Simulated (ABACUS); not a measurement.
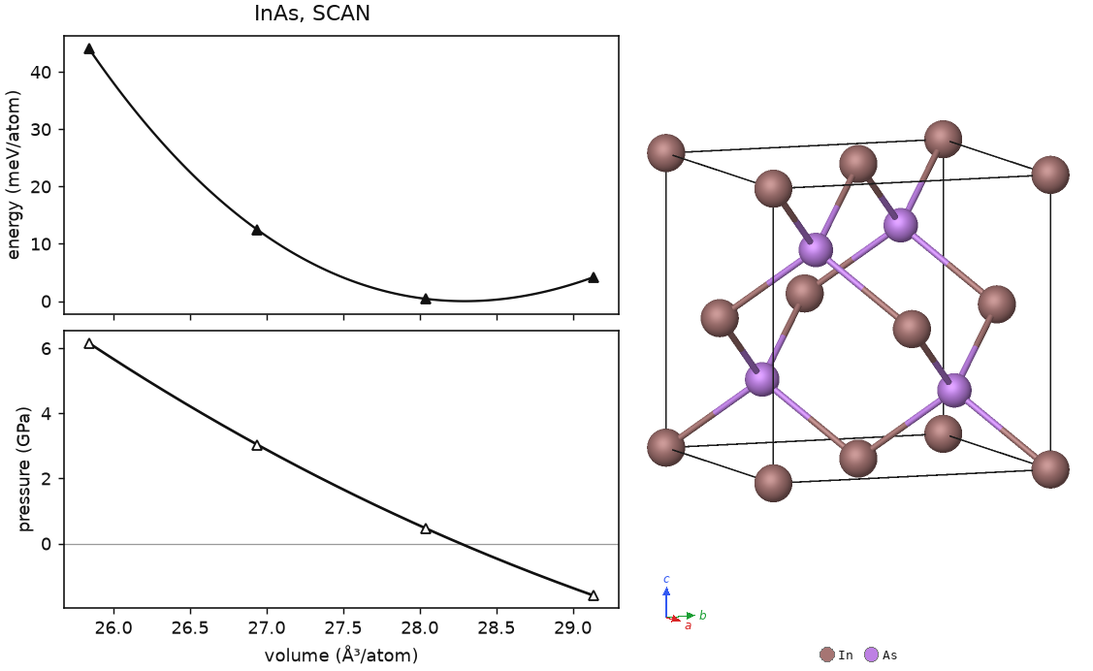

The plot gives the computed energy and pressure against volume for InAs, space group F-43m (No. 216). The conventional cell is drawn beside the plot.

Cell as given: a = 4.268 Å, b = 4.268 Å, c = 4.268 Å, α = 60.00°, β = 60.00°, γ = 60.00°; 2 atoms.

How it was computed, with ABACUS 3.10.1: DFT in plane waves or numerical atomic orbitals with pseudopotentials, no spin polarisation; energies at scaled volumes of the given cell, shape and fractions fixed, counted from the fit's minimum, third-order Birch-Murnaghan fit. Level: SCAN.

- k mesh: 5×5×5
- occupations: Fermi–Dirac
- smearing width: 0.05 eV
- potentials: SG15 ONCV 1.2 PBE
- wave cutoff: 1320 eV
- density cutoff: 5279 eV
- program settings: basis pw

> Give the fitted equation-of-state parameters.

A third-order Birch–Murnaghan fit gives V0 = 28.29 Å³/atom, B0 = 56.5 GPa and B′ = 4.3.

> How does the pressure vary with volume?

It falls from 6.16 GPa at volume 25.84 Å³/atom to −1.60 GPa at 29.14 Å³/atom, and changes sign near 28.3 Å³/atom.

Timing: 5 timed runs behind this (SCAN equation of state; inputs of 2 atoms) took 8.2 to 40 s of wall time each (median 10 s), on 4 MPI ranks of AMD EPYC 9R45 (Zen 5). Launch command: `OMP_NUM_THREADS=1 mpirun -np 4 abacus > log`. The hosts were shared with other jobs, which can slow a run.
